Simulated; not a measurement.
# Which axis? Three views of Cr₂CuO₄

Cr₂CuO₄ in the tetragonal space group I4₁/amd; a = 5.904 Å and c = 7.888 Å. Cell and atoms were relaxed with PBEsol.

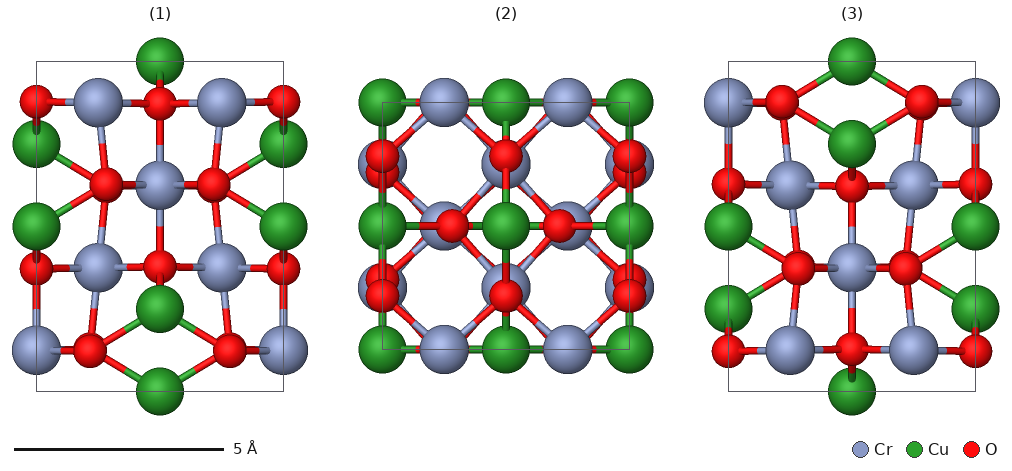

## Read from the plot

1. Which panel looks down c?

## Answers

1. Panel (2). Down c the outline of a tetragonal cell is a square, 5.90 Å on a side. The other two show rectangles of 5.90 by 7.89 Å.

Atoms that lie behind one another merge in such a view: the 46 balls drawn show at 28 places down a, 24 places down b and 45 places down c.

Cost of the run (cell relaxation, PBEsol, spin-polarised, Cr2CuO4, 14 atoms, k-mesh 6×6×6, cutoff 420 eV): 2.8 min of wall time on 4 threads of AMD EPYC 9R45 (Zen 5), shared host.
